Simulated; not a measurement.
# KCl: Seebeck coefficient, conductivity and power factor with electrons

KCl (space group Pm3̄m, No. 221); a = 3.635 Å, at 600 K. The bands were computed in Quantum ESPRESSO with LDA on 18 × 18 × 18 k-points. The curves assume rigid bands and one relaxation time τ for all carriers.

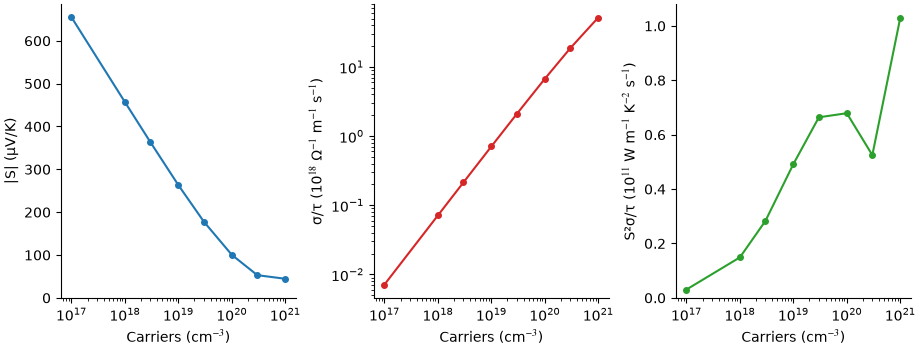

|S| falls with doping while the conductivity rises, so their combination S²σ has a best doping. Here S²σ/τ still rises at 10²¹ cm⁻³, the heaviest doping shown, where |S| is 45 µV/K. To turn this into a power factor one needs τ, which these bands don't give: with τ = 10 fs it would be 10 µW cm⁻¹ K⁻². A crystal with so wide a gap can hardly be doped like this; the curves show what its bands alone would give. This is not the usual form of KCl, which has the space group Fm3̄m.

Measured cost of this study's runs, whether or not they are used above (Quantum ESPRESSO's pw.x, LDA, KCl, 2 atoms, cutoff 72 Ry), all on 4 MPI ranks of Arm Neoverse V2, shared host:

| run | k-mesh | dense mesh | runs | wall time |
| --- | --- | --- | --- | --- |
| SCF | 6×6×6 | – | 2 | 2.9 to 3.3 s each |
| cell relaxation | 6×6×6 | – | 1 | 19 s |
| states at fixed density | 18×18×18 | 18×18×18 | 1 | 30 s |
| bands at fixed density | – | – | 2 | 7.2 to 24 s each |

Each time is that of one step. Some steps read the files of earlier runs, which need not all be listed here.

[This study's Quantum ESPRESSO runs used version 7.5.]
